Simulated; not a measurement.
# LiBr (Fm-3m): phonons and vibrational spectra, part 2 of 3

Task: relax LiBr (Fm-3m), then find its harmonic phonons.

DFT LDA, scalar-relativistic, plane waves, PAW.

So far. Step 4 (Tight relaxation): The forces vanish by symmetry and the pressure is -0.001 GPa, within the tolerances set. The cell now holds 18.72 Å³/atom. The relaxed cell has a = 5.310 Å (conventional setting).

### Step 5. Zone-centre response

The zone centre comes first: it holds the modes that light can see, as far as symmetry allows. The response to a homogeneous field gives the Born charges and the dielectric tensor, and its change with displacement the Raman tensors.

input.yaml

```yaml
crystal:
  lattice:
    - [0.0, 2.6550790703, 2.6550790703]
    - [2.6550790703, 0.0, 2.6550790703]
    - [2.6550790703, 2.6550790703, 0.0]
  atoms:
    - { symbol: Li, position: [0.0, 0.0, 0.0] }
    - { symbol: Br, position: [0.5, 0.5, 0.5] }
kpoints:
  mp_grid: { grid: [8, 8, 8] }
hamiltonian:
  xc: lda
scf:
  occupations: { method: fixed }
output:
  eigenvalues: true
phonons:
  method: dfpt
  dielectric: true
  rigid_motions: translations
  raman: true
```

Run with:

```
$ dft run input.yaml --threads 4 --pin off --max-ram 7168MiB --backend cpu --events-out ev --progress --plain --runs-dir out
```

Numbers of over 12 decimals in the logs are rounded to 6 here.

What it wrote:

```text
[...]
Crystal: 2 atoms, lattice volume = 37.434 Å³
Basis set: ecut = 420 eV, 725 PW (Γ), exchange–correlation on 54×54×54 points (8 copies of the dense FFT grid, shifted against one another)
Bands: 9, of which v1, the nominal top of the filled ones, is band 5 counted from 1 (4 counted from 0)
Symmetry: 48 space group operations
k-points: 59 of 512 (irreducible under 8 space group operations, time reversal used)
[...]
SCF iter   1: F=—  HF=-2898.681534 eV  |F-HF|=—  |Δ(HF+E_count)|=         —  Δρ=5.13e-3  dr2=4.25e-3  ethr=1.77e-3  ⟨swp⟩=5.0  Hψ=3165  notcnv=0  defer=109
[...]
SCF iter   7: F=-2898.676551 eV  HF=-2898.676551 eV  |F-HF|=9.09e-13  |Δ(HF+E_count)|=  5.46e-12  Δρ=2.90e-8  dr2=2.16e-13  ethr=1.00e-12  ⟨swp⟩=8.4  Hψ=3180  notcnv=0
SCF 1 converged in 7 iterations: F = -2898.676551 eV  dr2 = 2.16e-13
[...]
DFPT response loops at Γ: preconditioner auto → none (the input reference at scf.mixing.eps_inf says where Resta's filter doesn't serve); β = 0.50; Broyden in place of MSR1
── the response to a field inside a basis, on 10×10×10 k-points: an SCF that follows is theirs, and a resumed run solves both again ──
Bands: 6, of which v1, the nominal top of the filled ones, is band 5 counted from 1 (4 counted from 0)
k-points: 110 of 1000 (irreducible under 12 space group operations)
[...]
Eigensolver: Dense (110 Hₖ)
SCF iter   1: F=—  HF=-2898.676654 eV  |F-HF|=—  |Δ(HF+E_count)|=         —  Δρ=7.34e-5  dr2=3.60e-7  ethr=1.00e-1
[...]
SCF iter   4: F=-2898.676654 eV  HF=-2898.676654 eV  |F-HF|=4.55e-13  |Δ(HF+E_count)|=  4.69e-10  Δρ=2.27e-7  dr2=9.32e-12  ethr=1.28e-11
SCF 1 converged in 4 iterations: F = -2898.676654 eV  dr2 = 9.32e-12
[...]
SCF converged after 7 iterations
Free energy (F): -2898.676551 eV
[...]
Internal energy: -2898.676551 eV  (E = F + TS)
E sigma→0 (E₀):  -2898.676551 eV
Fermi energy:    2.771752 eV
[...]
--- Band table (eV; the first three rows and the last of 59) ---
[...]
--- Phonons (Γ-DFPT): 2 representative perturbations + reference, on 59 of 512 k-points (Σ response iterations 7) ---
  k mesh reduced under 8 symmetry operations, with k and −k counted as one. Each operation leaves every solved perturbation unchanged. A smaller set is not considered because the run solves the response to a homogeneous field
  ASR residual: 4.960e-5 → 0.000e0 eV/Å²; symmetrization residual: 1.242e-8 eV/Å²
  ASR residual per site (eV/Å²): 3.33e-6 4.96e-5
  Γ frequencies (cm⁻¹): 0.00 0.00 0.00 195.98 195.98 195.98
  ε∞ (high-frequency dielectric tensor):
        3.689493     0.000000    -0.000000
        0.000000     3.689493    -0.000000
       -0.000000    -0.000000     3.689493
  ε⁰ (static dielectric tensor: ions relaxed, cell fixed):
       11.564395    -0.000000    -0.000000
       -0.000000    11.564395    -0.000000
       -0.000000    -0.000000    11.564395
  ε⁰ − ε∞ (ionic part):
        7.874902    -0.000000    -0.000000
       -0.000000     7.874902    -0.000000
       -0.000000    -0.000000     7.874902
  softest optical mode at Γ: 195.98 cm⁻¹; the repairs (sum rule, projections) moved no ω² at Γ by more than (0.41 cm⁻¹)²
  Born effective charges Z* (e; rows j = field, columns β = displacement):
    site 0:
         1.21212   -0.00000   -0.00000
        -0.00000    1.21212   -0.00000
         0.00000    0.00000    1.21212
    site 1:
        -1.21212    0.00000    0.00000
         0.00000   -1.21212    0.00000
        -0.00000   -0.00000   -1.21212
  Z* charge neutrality: 2.690e-4 e pre-enforcement
  solved inside a basis spanned on kpoints, on 10×10×10 k-points: ε∞ is read to err by 8.3e-3, Z* by 7.6e-3 e (field_mesh: kpoints solves on kpoints); Z* is corrected for what the basis lacks
  Raman tensors (in the event stream and the table raman_tensors.tsv): an entry may err by 1.9e-4 Å², one of the second-order susceptibility by 9.6e-21 pm/V (basis, points and sum rule); their sum over the sites missed zero by 9.320e-22 Å² ahead of its enforcement
  optical modes at Γ without the LO–TO term, one row a degenerate level:
      ω (cm⁻¹)  modes    IR ((D/Å)²/amu)  static Raman (Å⁴/amu)  depolarisation
        195.98      3            15.9253                 0.0000               —
  optical modes at Γ + LO–TO along q̂ = [1.0000, 0.0000, 0.0000]:
      ω (cm⁻¹)  modes    IR ((D/Å)²/amu)  static Raman (Å⁴/amu)  depolarisation
        195.98      2            10.6169                 0.0000               —
        346.97      1             5.3084                 0.0000               —
  optical modes at Γ + LO–TO along q̂ = [0.0000, 1.0000, 0.0000]:
      ω (cm⁻¹)  modes    IR ((D/Å)²/amu)  static Raman (Å⁴/amu)  depolarisation
        195.98      2            10.6169                 0.0000               —
        346.97      1             5.3084                 0.0000               —
  optical modes at Γ + LO–TO along q̂ = [0.0000, 0.0000, 1.0000]:
      ω (cm⁻¹)  modes    IR ((D/Å)²/amu)  static Raman (Å⁴/amu)  depolarisation
        195.98      2            10.6169                 0.0000               —
        346.97      1             5.3084                 0.0000               —
```

Run time: 39 s. Hardware: 4 threads of AMD EPYC 7R43, shared host; peak memory 0.61 GiB; 2.2 min of CPU time.

Numbers from this step:

```
sum-rule residual before enforcement                    : 4.96e-5 eV/Å²
miss of the charge sum rule                             : 2.69e-4 e
estimated error of the dielectric tensor                : 0.008337
estimated error of the Born charges                     : 0.007577 e
point group                                             : m-3m
highest optical mode at the zone centre (no LO-TO term) : 196.0 cm⁻¹
lowest optical zone-centre mode                         : 196.0 cm⁻¹
mean high-frequency dielectric constant                 : 3.690
largest Born charge (third of the trace)                : 1.212 e
mean static dielectric constant                         : 11.56
top of the zone-centre spectrum with the field          : 347.0 cm⁻¹
```

Without the LO-TO term. Patterns of degenerate modes are one choice out of their space. The modes at Γ (shares of kinetic energy by element, %):

| mode | frequency (cm⁻¹) | symmetry | Li % | Br % |
| --- | --- | --- | --- | --- |
| 1 | 0.0 | acoustic | 8 | 92 |
| 2 | 0.0 | acoustic | 8 | 92 |
| 3 | 0.0 | acoustic | 8 | 92 |
| 4 | 196.0 | T1u | 92 | 8 |
| 5 | 196.0 | T1u | 92 | 8 |
| 6 | 196.0 | T1u | 92 | 8 |

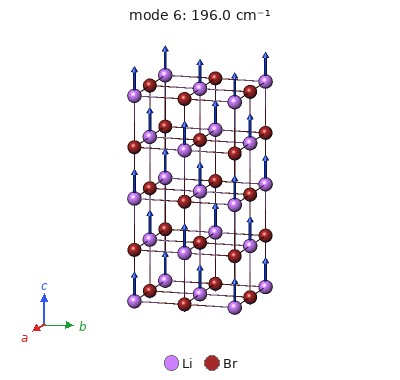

Displacement patterns of mode 6 at Γ; arrows are exaggerated. 1×1×2 conventional cells are drawn. Some periodic images of atoms are drawn too.

Optical modes at the zone centre, without and with the macroscopic field of the longitudinal modes; each column is sorted by frequency, so a row need not hold one and the same mode. Modes with and without the field, by row:

```csv
rank among optical modes,no field (cm⁻¹),"q along (1, 0, 0) (cm⁻¹)"
1,196,196
2,196,196
3,196,347
```

Born charge (rows field, columns displacement) (e), principal values of the symmetric part by kind of site:

```
atom  atoms with these values    low  middle   high   mean
 Li1                        1   1.21    1.21   1.21   1.21
 Br2                        1  -1.21   -1.21  -1.21  -1.21
```

In full for Br2:

```
-1.21  0.00  0.00
 0.00 -1.21  0.00
 0.00  0.00 -1.21
```

High-frequency dielectric tensor:

```
3.69 0.00 0.00
0.00 3.69 0.00
0.00 0.00 3.69
```

Static dielectric tensor (ions relaxed, fixed cell):

```
11.56  0.00  0.00
 0.00 11.56  0.00
 0.00  0.00 11.56
```

Transverse modes. Infrared lines, with heights relative to the strongest:

| position (cm⁻¹) | label | relative intensity |
| --- | --- | --- |
| 196 | T1u | 100 |

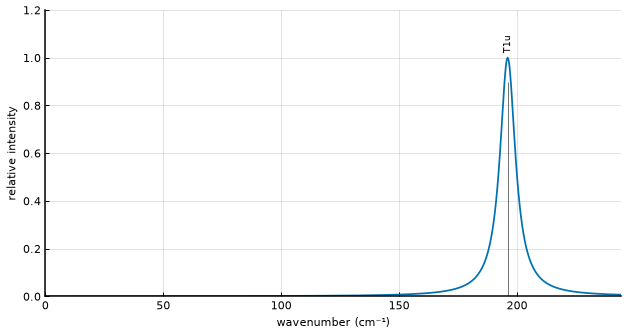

The infrared spectrum, broadened with Lorentzians of width 8 cm⁻¹; bars mark the lines.

Before it was imposed, the acoustic sum rule was missed by 5.0e-5 eV/Å² and the charge sum rule by 2.7e-4 e. Small misses are needed for a sound result but don't prove that mesh and cutoff are converged. The lowest optical mode is real, 196 cm⁻¹.

### Step 6. Phonons on a q mesh

Stability and thermal properties need the whole zone. Linear response on a 4×4×4 q mesh gives force constants as far as a supercell of that size would, and the tensors from the zone-centre run are typed in so that the long-range dipole term is interpolated apart.

input.yaml, the sections that differ from step 5:

```yaml
phonons:
  method: dfpt
  qmesh: [4, 4, 4]
  temperatures: { t_max: 1000, t_step: 50 }
  qpath:
    path:
      - [[0.0, 0.0, 0.0], [0.5, 0.0, 0.5], [0.625, 0.25, 0.625]]
      - [[0.375, 0.375, 0.75], [0.0, 0.0, 0.0], [0.5, 0.5, 0.5], [0.5, 0.25, 0.75], [0.5, 0.0, 0.5]]
    npoints: 10
  non_analytic_term:
    high_frequency_dielectric_tensor: [[3.6895, 0.0, 0.0], [0.0, 3.6895, 0.0], [0.0, 0.0, 3.6895]]
    born_effective_charges:
      - { species: Li, tensor: [[1.2121, 0.0, 0.0], [0.0, 1.2121, 0.0], [0.0, 0.0, 1.2121]] }
      - { species: Br, tensor: [[-1.2121, 0.0, 0.0], [0.0, -1.2121, 0.0], [0.0, 0.0, -1.2121]] }
    source: "zone-centre run at this cell"
# crystal, kpoints, hamiltonian, scf, output: as in step 5
```

What it wrote:

```text
[...]
Crystal: 2 atoms, lattice volume = 37.434 Å³
Basis set: ecut = 420 eV, 725 PW (Γ), exchange–correlation on 54×54×54 points (8 copies of the dense FFT grid, shifted against one another)
Bands: 9, of which v1, the nominal top of the filled ones, is band 5 counted from 1 (4 counted from 0)
Symmetry: 48 space group operations
k-points: 29 of 512
[...]
SCF iter   1: F=—  HF=-2898.681524 eV  |F-HF|=—  |Δ(HF+E_count)|=         —  Δρ=5.13e-3  dr2=4.25e-3  ethr=1.77e-3  ⟨swp⟩=5.0  Hψ=1550  notcnv=0  defer=51
[...]
SCF iter   7: F=-2898.676551 eV  HF=-2898.676551 eV  |F-HF|=1.36e-12  |Δ(HF+E_count)|=  9.09e-12  Δρ=2.41e-8  dr2=1.05e-13  ethr=1.00e-12  ⟨swp⟩=8.4  Hψ=1580  notcnv=0
SCF 1 converged in 7 iterations: F = -2898.676551 eV  dr2 = 1.05e-13
[...]
NSCF: frozen V_eff on 29 k-points
[...]
DFPT response loops at q = (0, 0, 0) (fractional): preconditioner auto → none (the input reference at scf.mixing.eps_inf says where Resta's filter doesn't serve); β = 0.50; Broyden in place of MSR1
[...]
SCF converged after 7 iterations
Free energy (F): -2898.676551 eV
[...]
Internal energy: -2898.676551 eV  (E = F + TS)
E sigma→0 (E₀):  -2898.676551 eV
Fermi energy:    2.771752 eV
[...]
--- Band table (eV; the first three rows and the last of 29) ---
[...]
--- Phonons (Γ-DFPT): 2 representative perturbations + reference (Σ response iterations 7) ---
  ASR residual: 3.105e-5 → 0.000e0 eV/Å²; symmetrization residual: 7.520e-8 eV/Å²
  ASR residual per site (eV/Å²): 4.51e-6 3.10e-5
  Γ frequencies (cm⁻¹): 0.00 0.00 0.00 195.98 195.98 195.98
--- Phonons (arbitrary-q DFPT): 8 irreducible q on the 4×4×4 mesh ---
  q = [0.0000, 0.0000, 0.0000] (star 1, of the zone-centre solve; hermiticity 1.67e-7, symmetrization 2.76e-13): -0.00 0.00 0.00 195.98 195.98 195.98
  q = [0.0000, 0.0000, 0.2500] (star 8, 2 solved perturbations on 288 of 512 k-point pairs; hermiticity 1.34e-7, symmetrization 1.69e-13): 56.18 56.18 95.68 204.86 204.86 359.86
[...]
q = [0.0000, 0.2500, 0.2500] (star 6, 4 solved perturbations in 528 linear systems a pass and spin channel, the states on 164 of 512 k-point pairs; hermiticity 6.26e-8, symmetrization 1.10e-13): 60.95 60.95 105.22 203.04 203.04 288.42
[...]
sum rule: each row above includes the acoustic sum rule's correction from the zone centre's row sums; it moved no ω² by more than (0.42 cm⁻¹)²
  mesh force constants: q→R imaginary residual 2.21e-18; ASR residual 3.105e-5 → 0.000e0 eV/Å²; symmetrization residual 1.554e-15 eV/Å²
  interpolated dispersion: 63 rows × 6 modes
  density of states and harmonic sums: on the 20×20×20 q-mesh, interpolated from the force constants of a 4×4×4 supercell (with the dipole–dipole term of supplied tensors)
  largest difference from the sums on the solved wave vectors: F 1.21e-2 eV, S 1.61e-5 and C_V 3.99e-6 eV/K
  zero-point energy: 0.061526 eV/cell   skipped modes (ω ≤ 0): 3   left out of the sums: 6.25e-5 of the cell's modes: C_V's classical limit lies that fraction below 3 k_B per atom; for a crystal, a wire or a layer, F and S can be off by more, and a phonons.interpolated_qmesh denser along its periods is the remedy for the sampling
```

Run time: 53 s. Hardware: 4 threads; peak memory 0.65 GiB; 2.9 min of CPU time.

Numbers from this step:

```yaml
sum_rule_residual_before_enforcement: 3.10e-5 eV/Å²
lowest_frequency_on_the_path: 0 cm⁻¹
highest_frequency_on_the_path_or_at_a_solved_wavevector: 373.8 cm⁻¹
mean_frequency: 165.4 cm⁻¹
debye_temperature_second_moment: 344 K
logarithmic_mean_frequency: 143.8 cm⁻¹
lowest_mode_on_the_q_mesh_acoustic_modes_at_gamma_apart: 56.18 cm⁻¹
zero_point_energy_per_atom: 30.76 meV
heat_capacity_at_300_k: 23.41 J/(mol atoms K)
vibrational_entropy_at_300_k: 34.99 J/(mol atoms K)
edges_of_the_widest_gap_between_branches_on_path_and_mesh: 130.8, 194.5 cm⁻¹
```

Frequencies (cm⁻¹) solved at each irreducible wavevector; negative means imaginary. Frequencies by wavevector, by row:

| q in reciprocal lattice units | star | mode 1 | mode 2 | mode 3 | mode 4 | mode 5 | mode 6 |
| --- | --- | --- | --- | --- | --- | --- | --- |
| 0 0 0 | 1 | 0 | 0 | 0 | 196 | 196 | 196 |
| 0 0 0.25 | 8 | 56.2 | 56.2 | 95.7 | 204.9 | 204.9 | 359.9 |
| 0 0 -0.5 | 4 | 76.6 | 76.6 | 130.8 | 214.5 | 214.5 | 373.8 |
| 0 0.25 0.25 | 6 | 61 | 61 | 105.2 | 203 | 203 | 288.4 |
| 0 0.25 -0.5 | 24 | 80.3 | 98.3 | 116.2 | 208.4 | 216.2 | 283.9 |
| 0 0.25 -0.25 | 12 | 77.8 | 88.6 | 118.2 | 210.4 | 212.4 | 317.6 |
| 0 -0.5 -0.5 | 3 | 78.1 | 78.1 | 114.8 | 205 | 205 | 221.4 |
| 0.25 -0.5 -0.25 | 6 | 100.7 | 102.5 | 102.5 | 216.1 | 216.1 | 248.4 |

Interpolated from a 4×4×4 q mesh, with the LO-TO term (at Γ the limit along the path; where Γ stands inside the path, tables give the limit on arrival). Phonon branches along the path, in cm⁻¹:

| point | branch 1 | branch 2 | branch 3 | branch 4 | branch 5 | branch 6 |
| --- | --- | --- | --- | --- | --- | --- |
| Γ | 0 | 0 | 0 | 196 | 196 | 347 |
| X | 78 | 78 | 115 | 205 | 205 | 221 |
| U | 84 | 108 | 110 | 212 | 218 | 254 |
| jump to K | 84 | 108 | 110 | 212 | 218 | 254 |
| Γ | 0 | 0 | 0 | 196 | 196 | 347 |
| L | 77 | 77 | 131 | 214 | 214 | 374 |
| W | 101 | 102 | 102 | 216 | 216 | 248 |
| X | 78 | 78 | 115 | 205 | 205 | 221 |

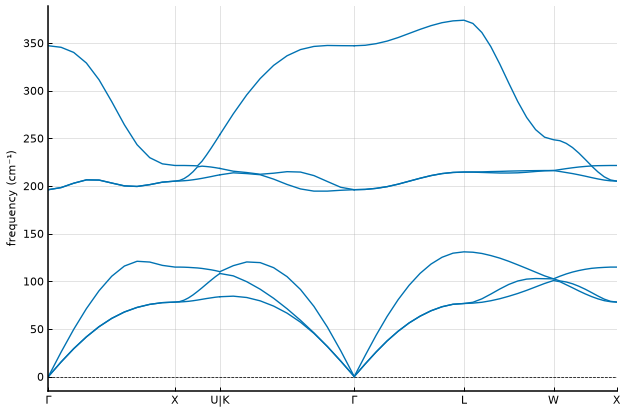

Phonon branches along the path.

The phonon density of states has structure finer than the step of the table below, so its rows give means over 25 cm⁻¹, whole bins alone (the curve runs from 2.5 to 372 cm⁻¹). Peaks (cm⁻¹: height): 82.5: 0.0785, 117.5: 0.0713, 212.5: 0.175.

Tetrahedra on a 20×20×20 mesh, mean over bins of 5 cm-1. Interpolated from a 4×4×4 q mesh. Table of phonon density of states by wavenumber; means over each step:

```csv
wavenumber (cm⁻¹),phonon density of states (1/cm⁻¹/cell)
25,0.00153
50,0.00882
75,0.0480
100,0.0353
125,0.0263
150,0
175,0
200,0.0491
225,0.0334
250,0.00609
275,0.00699
300,0.00729
325,0.00818
350,0.00797
```

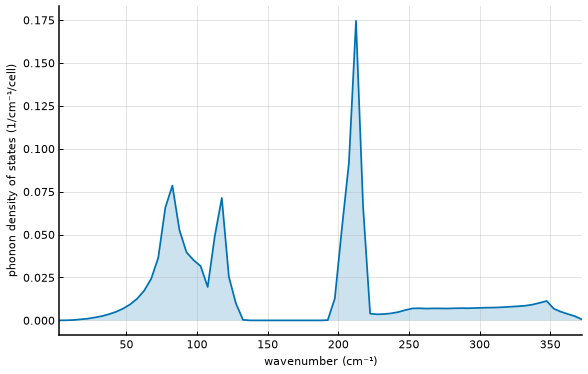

Phonon density of states against wavenumber.

The partial phonon density of states has structure finer than the step of the table below, so its rows give means over 20 cm⁻¹, whole bins alone (the curve runs from -10 to 395 cm⁻¹). Peaks (cm⁻¹: height): Br 81.6: 0.0706, 117.3: 0.0592; Li 211.5: 0.136.

Phonopy on the run's constants, 19x19x19 mesh, Gaussian sigma 2.9 cm-1. Interpolated from a 4×4×4 q mesh. Table of partial phonon density of states by wavenumber; means over each step; values in 1/cm⁻¹/cell:

| wavenumber (cm⁻¹) | Br | Li |
| --- | --- | --- |
| 0 | 3.5e-5 | 5.5e-7 |
| 20 | 9.1e-4 | 7.0e-5 |
| 40 | 0.00429 | 2.7e-4 |
| 60 | 0.0157 | 7.2e-4 |
| 80 | 0.0550 | 0.00167 |
| 100 | 0.0328 | 0.00103 |
| 120 | 0.0357 | 0.00105 |
| 140 | 6.3e-4 | 5.2e-6 |
| 160 | 0 | 0 |
| 180 | 3.1e-6 | 5.2e-5 |
| 200 | 0.00201 | 0.0416 |
| 220 | 0.00219 | 0.0561 |
| 240 | 7.5e-5 | 0.00467 |
| 260 | 4.2e-5 | 0.00681 |
| 280 | 3.6e-5 | 0.00708 |
| 300 | 5.1e-5 | 0.00705 |
| 320 | 1.0e-4 | 0.00768 |
| 340 | 2.5e-4 | 0.00902 |
| 360 | 8.6e-5 | 0.00482 |
| 380 | 4.7e-7 | 3.4e-4 |

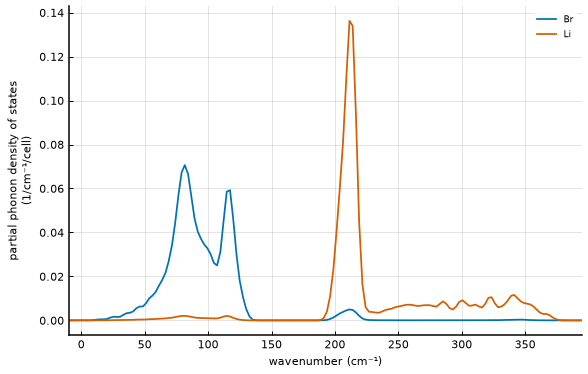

Partial phonon density of states, plotted against wavenumber.

(Part 2 of 3 ends here.)

[Logs are printed without paths, hosts, clocks, repeated set-up lines and the standing remarks that a program may print on its own settings, such as how far it seeks lower states.]

[Hosts, paths, dates, database ids (printed as entryN), source tags and the programs' standing remarks are cut or masked in the printed files.]
